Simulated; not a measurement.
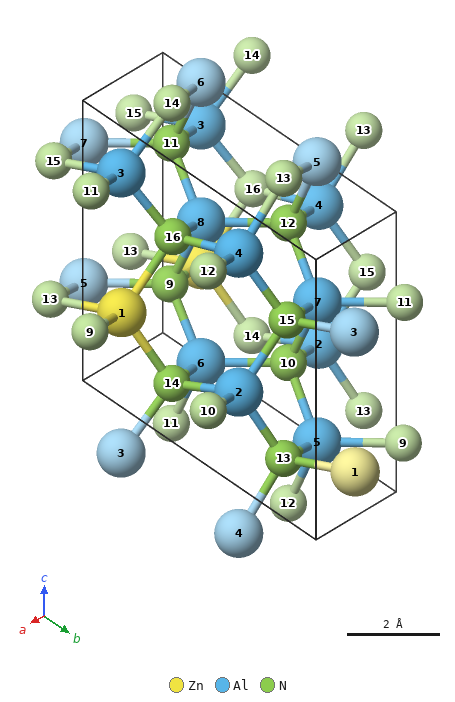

The input geometry (ball-and-stick view of the cell of the calculation, seen slightly off an axis; neighbours outside the cell are drawn fainter; atoms are numbered from 1 in the order of the input). Near neighbours in the crystal (not all of them lie inside the picture): Zn has 4 N at 1.99 to 2.03 Å; Al has 4 N at 1.86 to 1.91 Å; N has 3 Al at 1.86 to 1.90 Å and 1 Zn at 1.99 to 2.03 Å; N has 4 Al at 1.89 to 1.91 Å.

# Run report: Al7ZnN8 (charge −1), geometry relaxation (part 1 of 2)

The run: geometry relaxation of Al7ZnN8 (defect cell, 16 atoms in the cell, total charge −1). Method and program: DFT PBE, scalar-relativistic, plane waves, PAW, no spin polarisation.

The structure derives from an entry of the Crystallography Open Database. Figures and captions count atoms from 1; the log counts them from 0 in places.

## The input
```yaml
crystal:
  lattice:
    - [0.0, 0.0, 5.0179604226]
    - [-3.1302455678, 5.4217443637, 0.0]
    - [-3.1302455678, -5.4217443637, 0.0]
  atoms:
    - { symbol: Zn, position: [0.9985851325, 0.1671841216, 0.3375109851] }
    - { symbol: Al, position: [0.9981731449, 0.6681347079, 0.3381933563] }
    - { symbol: Al, position: [0.9982584471, 0.1638535471, 0.8339958003] }
    - { symbol: Al, position: [0.9982336134, 0.6681046503, 0.8340226132] }
    - { symbol: Al, position: [0.4955631282, 0.831844894, 0.1679989915] }
    - { symbol: Al, position: [0.4955591538, 0.3340847585, 0.1680336681] }
    - { symbol: Al, position: [0.4957176944, 0.8332973785, 0.6687048232] }
    - { symbol: Al, position: [0.4956467859, 0.3340758603, 0.6702133143] }
    - { symbol: "N", position: [0.4022842717, 0.1687511393, 0.3388876488] }
    - { symbol: "N", position: [0.3762785672, 0.6672525673, 0.3366177204] }
    - { symbol: "N", position: [0.3764004244, 0.1654708215, 0.8348351159] }
    - { symbol: "N", position: [0.3763233612, 0.6672629001, 0.8347632872] }
    - { symbol: "N", position: [0.86800121, 0.8160293822, 0.1632318842] }
    - { symbol: "N", position: [0.8748904162, 0.3393495614, 0.1613770407] }
    - { symbol: "N", position: [0.8766738196, 0.8333373247, 0.668755248] }
    - { symbol: "N", position: [0.8707141767, 0.3418104511, 0.6860285576] }
  host:
    lattice:
      - [3.1302455678, 0.0, 0.0]
      - [-1.5651227839, 2.7108721818, 0.0]
      - [0.0, 0.0, 5.0179604226]
    atoms:
      - { symbol: Al, position: [0.3333333333, 0.6666666667, -0.0007713538] }
      - { symbol: Al, position: [0.6666666667, 0.3333333333, 0.4992286462] }
      - { symbol: "N", position: [0.3333333333, 0.6666666667, 0.3807713538] }
      - { symbol: "N", position: [0.6666666667, 0.3333333333, 0.8807713538] }
total_charge: -1
basis:
  ecutwfc: 420
  xc_grid: 2
kpoints:
  mp_grid: { grid: [2, 2, 2], shift: [0.0, 0.0, 0.0] }
hamiltonian:
  xc: pbe
scf:
  occupations: { method: gaussian, width: 0.01 }
output:
  forces: true
  stress: false
  eigenvalues: true
  charged_corrections:
    defect_position: [0.99922865, 0.16666667, 0.33333333]
    epsilon: [[8.2949, 0.0, 0.0], [0.0, 8.2949, 0.0], [0.0, 0.0, 9.8373]]
  write_density: true
  write_potential: true
  elf: true
  volumetric_format: npy
relax:
  adjacent_minimum: "off"
  f_tol: 0.025
  max_steps: 45
```

Run on 2 threads of Intel Xeon @ 2.90GHz (Ice Lake), 64 GiB of memory available, shared host.

Run as:
```bash
dft run input.yaml --threads 2 --pin off --max-ram 5120MiB --backend cpu --events-out ev --progress --plain --runs-dir out
```

## Output
```
Engine: dft, x86_64-unknown-linux-gnu
Pseudopotentials: kind: paw
Pseudopotential: Zn, paw, valence charge 12, recommended cutoff 420 eV (normal), Zn.paw
Pseudopotential: Al, paw, valence charge 3, recommended cutoff 420 eV (normal), Al.paw
Pseudopotential: N, paw, valence charge 5, recommended cutoff 420 eV (normal), N.paw
Functional definition: PBE
  parameter kappa = 0.804
  parameter beta = 0.06672455060314922
  exchange = pbe_x(kappa = kappa, mu = beta*pi^2/3)
  correlation = pbe_c(beta = beta)
Crystal: 16 atoms, lattice volume = 170.324 Å³
Basis set: ecut = 420 eV, 3365 PW (Γ), exchange–correlation on 72×90×90 points (8 copies of the dense FFT grid, shifted against one another)
Bands: 53, of which v1, the nominal top of the filled ones, is band 37 counted from 1 (36 counted from 0)
Symmetry: 1 space group operations
Space group: P1 (ITA 1), of the structure as read, at distance tolerance 5.5e-5 Å
k-points: 8
Non-local potential: Zn, projectors of the file, l = 0: 2, l = 1: 2, l = 2: 3, l = 3: 1
Non-local potential: Al, projectors of the file, l = 0: 2, l = 1: 2, l = 2: 1
Non-local potential: N, projectors of the file, l = 0: 2, l = 1: 2, l = 2: 1
PAW form: soft (Blöchl's): semilocal exchange-correlation on the pseudo side does not see the compensation charge
PAW one-centre angular grid: Zn, 590 points (default); XC on 64 Gauss nodes
PAW one-centre angular grid: Al, 110 points (default); XC on 64 Gauss nodes
PAW one-centre angular grid: N, 110 points (default); XC on 64 Gauss nodes
Initial density: superposition of atomic densities (neutral atoms scaled as one to the charged cell's electrons: chi_scale 0, normalization atom), corrected by the library's trained network
Initial wavefunctions: pseudopotential atomic-orbital guess
Functional: x = pbe(κ = 0.804, μ = 0.2195149727645171), c = pbe(β = 0.06672455060314922)
SCF iter   1: F=—  HF=-10163.754572 eV  |F-HF|=—  |Δ(HF+E_count)|=         —  Δρ=3.36e-2  dr2=1.44e0  ethr=1.77e-3  ⟨swp⟩=7.5  Hψ=2088  notcnv=0  defer=8
preconditioner: auto → Resta (q_TF=auto, 2.374 Å⁻¹)  ε∞=4.8  [insulator: Δε(μ)=2.777 eV  Ē_g=12.494 eV  σ=0.010 eV  W_gap=1.00  n_scr=44 (ndim 8)  ℏωp=24.5 eV  f_vac=0.000  D(μ)=0.00/eV (n_scr^D=0)  ε∞_Penn≈4.8]
SCF iter   2: F=—  HF=-10163.392805 eV  |F-HF|=—  |Δ(HF+E_count)|=   3.62e-1  Δρ=7.48e-3  dr2=4.33e-2  ethr=1.77e-3  ⟨swp⟩=2.4  Hψ=763  notcnv=0  defer=77
SCF iter   3: F=—  HF=-10163.323195 eV  |F-HF|=—  |Δ(HF+E_count)|=   6.96e-2  Δρ=4.04e-3  dr2=3.30e-2  ethr=5.85e-5  ⟨swp⟩=2.0  Hψ=709  notcnv=0  defer=77
SCF iter   4: F=—  HF=-10163.319260 eV  |F-HF|=—  |Δ(HF+E_count)|=   3.93e-3  Δρ=1.16e-3  dr2=2.82e-3  ethr=4.46e-5  ⟨swp⟩=2.0  Hψ=667  notcnv=0  defer=77
SCF iter   5: F=—  HF=-10163.322206 eV  |F-HF|=—  |Δ(HF+E_count)|=   2.95e-3  Δρ=9.07e-4  dr2=7.07e-4  ethr=3.81e-6  ⟨swp⟩=2.0  Hψ=709  notcnv=0  defer=77
SCF iter   6: F=—  HF=-10163.322371 eV  |F-HF|=—  |Δ(HF+E_count)|=   1.66e-4  Δρ=2.23e-4  dr2=7.38e-5  ethr=9.56e-7  ⟨swp⟩=2.0  Hψ=602  notcnv=0  defer=77
SCF iter   7: F=-10163.322352 eV  HF=-10163.322354 eV  |F-HF|=1.86e-6  |Δ(HF+E_count)|=   1.75e-5  Δρ=5.39e-5  dr2=5.14e-6  ethr=2.11e-8  ⟨swp⟩=18.4  Hψ=4154  notcnv=0
SCF 1 converged in 7 iterations: F = -10163.322352 eV  dr2 = 5.14e-6
  greatest PAW one-centre occupation: 0.985 electrons in one spin orbital (limit 2), on the Zn atom at site 0 (counted from 0), in its partial waves of l = 2
relax step   1: F+E_penalty+E_count = -10163.32235199 eV  Δ(F+E_penalty+E_count) = +0.000e0 eV  max|allowed force component| = 1.111e0 eV/Å  Δτ_max = 0.0000 Å  (7 SCF iters, dr2 threshold 1.56e-5 eV, accepted)
Initial density: handed on by an earlier stage of this run
Initial wavefunctions: those handed on with the density
iter 1 solved again at ethr=1.51e-5 eV; its pass at ethr=3.10e-3 eV (dr2=1.12e-2 eV) is discarded
SCF iter   1: F=—  HF=-10163.418902 eV  |F-HF|=—  |Δ(HF+E_count)|=         —  Δρ=2.72e-3  dr2=1.23e-2  ethr=1.51e-5  ⟨swp⟩=2.5  Hψ=1235  notcnv=0  defer=77
preconditioner: auto → Resta (q_TF=auto, 2.374 Å⁻¹)  ε∞=4.6  [insulator: Δε(μ)=3.256 eV  Ē_g=12.849 eV  σ=0.010 eV  W_gap=1.00  n_scr=44 (ndim 8)  ℏωp=24.5 eV  f_vac=0.000  D(μ)=0.00/eV (n_scr^D=0)  ε∞_Penn≈4.6]
SCF iter   2: F=—  HF=-10163.415311 eV  |F-HF|=—  |Δ(HF+E_count)|=   3.59e-3  Δρ=9.46e-4  dr2=2.19e-3  ethr=1.51e-5  ⟨swp⟩=2.1  Hψ=642  notcnv=0  defer=77
SCF iter   3: F=—  HF=-10163.414870 eV  |F-HF|=—  |Δ(HF+E_count)|=   4.41e-4  Δρ=5.05e-4  dr2=6.45e-4  ethr=2.96e-6  ⟨swp⟩=2.8  Hψ=588  notcnv=0  defer=77
SCF iter   4: F=—  HF=-10163.414746 eV  |F-HF|=—  |Δ(HF+E_count)|=   1.24e-4  Δρ=2.71e-4  dr2=8.68e-5  ethr=8.72e-7  ⟨swp⟩=2.0  Hψ=613  notcnv=0  defer=77
SCF iter   5: F=-10163.414696 eV  HF=-10163.414708 eV  |F-HF|=1.20e-5  |Δ(HF+E_count)|=   3.77e-5  Δρ=7.72e-5  dr2=1.43e-5  ethr=1.04e-7  ⟨swp⟩=20.0  Hψ=4870  notcnv=0
SCF 2 converged in 5 iterations: F = -10163.414696 eV  dr2 = 1.43e-5
relax step   2: F+E_penalty+E_count = -10163.41469622 eV  Δ(F+E_penalty+E_count) = -9.234e-2 eV  max|allowed force component| = 5.411e-1 eV/Å  Δτ_max = 0.0241 Å  (5 SCF iters, dr2 threshold 7.72e-5 eV, accepted)
SCF iter   1: F=—  HF=-10163.447080 eV  |F-HF|=—  |Δ(HF+E_count)|=         —  Δρ=2.67e-3  dr2=1.32e-2  ethr=1.47e-4  ⟨swp⟩=3.0  Hψ=948  notcnv=0  defer=77
preconditioner: auto → Resta (q_TF=auto, 2.374 Å⁻¹)  ε∞=4.6  [insulator: Δε(μ)=3.373 eV  Ē_g=12.864 eV  σ=0.010 eV  W_gap=1.00  n_scr=44 (ndim 8)  ℏωp=24.5 eV  f_vac=0.000  D(μ)=0.00/eV (n_scr^D=0)  ε∞_Penn≈4.6]
SCF iter   2: F=—  HF=-10163.443207 eV  |F-HF|=—  |Δ(HF+E_count)|=   3.87e-3  Δρ=1.06e-3  dr2=2.41e-3  ethr=1.78e-5  ⟨swp⟩=2.9  Hψ=788  notcnv=0  defer=77
SCF iter   3: F=—  HF=-10163.442664 eV  |F-HF|=—  |Δ(HF+E_count)|=   5.43e-4  Δρ=4.92e-4  dr2=5.09e-4  ethr=3.26e-6  ⟨swp⟩=2.0  Hψ=610  notcnv=0  defer=77
SCF iter   4: F=—  HF=-10163.442573 eV  |F-HF|=—  |Δ(HF+E_count)|=   9.13e-5  Δρ=2.40e-4  dr2=7.58e-5  ethr=6.88e-7  ⟨swp⟩=2.0  Hψ=618  notcnv=0  defer=77
SCF iter   5: F=-10163.442539 eV  HF=-10163.442549 eV  |F-HF|=1.06e-5  |Δ(HF+E_count)|=   2.36e-5  Δρ=8.12e-5  dr2=1.75e-5  ethr=2.47e-8  ⟨swp⟩=19.4  Hψ=4573  notcnv=0
SCF 3 converged in 5 iterations: F = -10163.442539 eV  dr2 = 1.75e-5
relax step   3: F+E_penalty+E_count = -10163.44253876 eV  Δ(F+E_penalty+E_count) = -2.784e-2 eV  max|allowed force component| = 3.733e-2 eV/Å  Δτ_max = 0.0215 Å  (5 SCF iters, dr2 threshold 1.83e-5 eV, accepted)
SCF iter   1: F=—  HF=-10163.443381 eV  |F-HF|=—  |Δ(HF+E_count)|=         —  Δρ=1.79e-4  dr2=6.06e-5  ethr=9.40e-7  ⟨swp⟩=2.0  Hψ=879  notcnv=0  defer=76
preconditioner: auto → Resta (q_TF=auto, 2.374 Å⁻¹)  ε∞=4.6  [insulator: Δε(μ)=3.370 eV  Ē_g=12.869 eV  σ=0.010 eV  W_gap=1.00  n_scr=44 (ndim 8)  ℏωp=24.5 eV  f_vac=0.000  D(μ)=0.00/eV (n_scr^D=0)  ε∞_Penn≈4.6]
SCF iter   2: F=—  HF=-10163.442636 eV  |F-HF|=—  |Δ(HF+E_count)|=   7.45e-4  Δρ=9.22e-5  dr2=1.88e-5  ethr=8.19e-8  ⟨swp⟩=2.8  Hψ=735  notcnv=0  defer=76
SCF iter   3: F=—  HF=-10163.442633 eV  |F-HF|=—  |Δ(HF+E_count)|=   3.16e-6  Δρ=5.99e-5  dr2=4.53e-6  ethr=2.54e-8  ⟨swp⟩=2.0  Hψ=580  notcnv=0  defer=76
SCF iter   4: F=—  HF=-10163.442631 eV  |F-HF|=—  |Δ(HF+E_count)|=   2.06e-6  Δρ=1.55e-5  dr2=5.11e-7  ethr=6.11e-9  ⟨swp⟩=2.0  Hψ=579  notcnv=0  defer=76
SCF iter   5: F=—  HF=-10163.442631 eV  |F-HF|=—  |Δ(HF+E_count)|=   5.33e-8  Δρ=7.80e-6  dr2=1.12e-7  ethr=6.91e-10  ⟨swp⟩=2.2  Hψ=594  notcnv=0  defer=76
SCF iter   6: F=-10163.442631 eV  HF=-10163.442631 eV  |F-HF|=4.35e-10  |Δ(HF+E_count)|=   2.27e-8  Δρ=1.93e-6  dr2=4.51e-9  ethr=1.35e-10  ⟨swp⟩=12.2  Hψ=2627  notcnv=0
SCF 4 converged in 6 iterations: F = -10163.442631 eV  dr2 = 4.51e-9
relax step   4: F+E_penalty+E_count = -10163.44263088 eV  Δ(F+E_penalty+E_count) = -9.212e-5 eV  max|allowed force component| = 6.012e-3 eV/Å  Δτ_max = 0.0026 Å  (6 SCF iters, accepted)
```

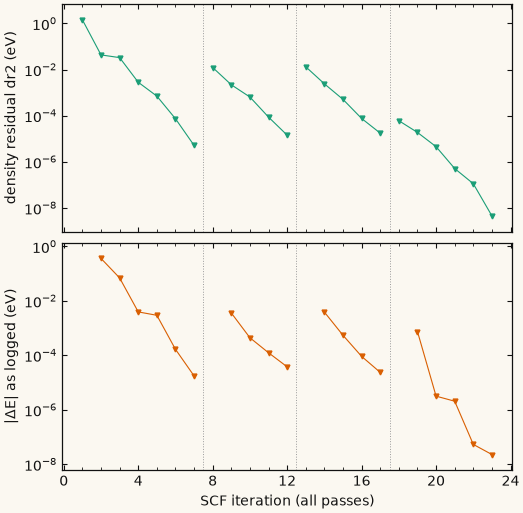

Convergence of the self-consistent field: density residual dr2 and size of the energy change against the SCF iteration. The dotted lines part the SCF passes of the relaxation: geometry steps, rejected trials and re-solves on a re-selected basis. The passes take 7, 5, 5 and 6 iterations.

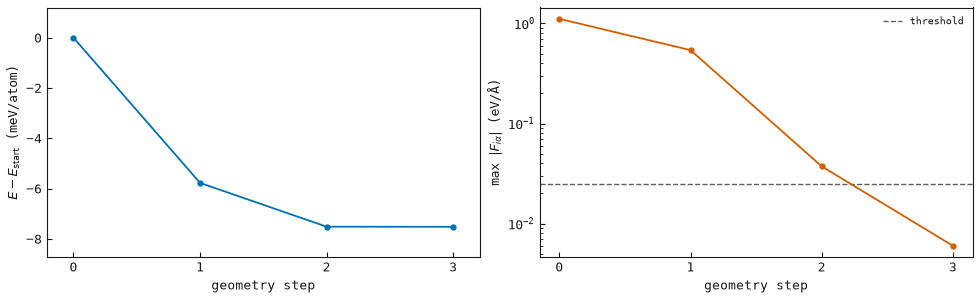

Progress of the relaxation, step by step (the first geometry is step 0 here and step 1 in the log).

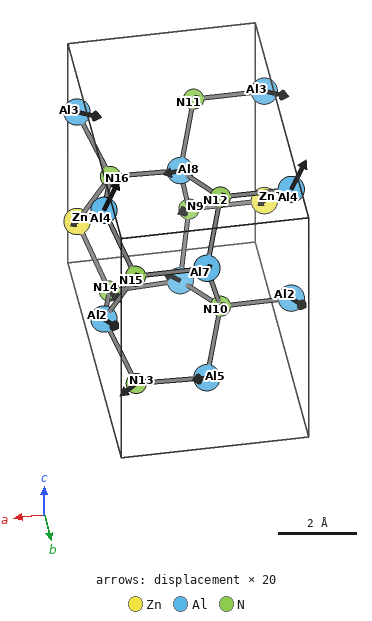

The starting structure with the displacements as black arrows, magnified 20 times (ball-and-stick view of the cell of the calculation, seen at an oblique angle). Al4 moves most: 0.045 Å. By element the largest moves are Al 0.045 Å, N 0.028 Å, Zn 0.012 Å. The cell stays as it was. Among the contacts that change: Al4–N13 1.904 → 1.854 Å, Al2–N14 1.888 → 1.854 Å, Al6–N14 1.905 → 1.871 Å, Al3–N14 1.881 → 1.854 Å. Among the angles that change: N13–Al4–N16 103.7° → 106.3°. The energy falls by 7.5 meV per atom in 3 geometry steps. Largest force component: 1.1 eV/Å at the start, 0.006 eV/Å at the end. (Atoms are counted from 1 in the order of the input.)

```
SCF converged after 6 iterations
Free energy (F): -10163.442631 eV
Harris-Foulkes:  -10163.442631 eV  (|F-HF|=4.35e-10)
Internal energy: -10163.442631 eV  (E = F + TS)
E sigma→0 (E₀):  -10163.442631 eV
Fermi energy:    9.480534 eV
--- Per-component energies (eV) ---
  E_band       = 160.562551
  E_kinetic    = 1393.300057
  E_local      = -3876.093183  (includes V_loc(G=0)·N_el)
  E_nonlocal   = 1051.867056
  E_hartree    = 1534.589664
  E_xc         = -919.954831
  E_vxc        = -896.928368  (∫ρ·V_xc dr)
  E_paw        = -6123.111776  (= ΣΔE_a)
  E_vpaw       = -580.763869  (= ΣTr[D̂ρ^β])
  E_aug_tail   = 0.000403  (compensation charges beyond the density's cutoff)
  E_ewald      = -3224.040021
  E_smearing   = -0.000000  (= −TS)
  E_closure    = 0.000000  (closes the sum)
  E_deformation_potential = -16.770850  (in the stress; not in F)
  Σ components = -10163.442631   (vs F -10163.442631, Δ=0.00e0)
```
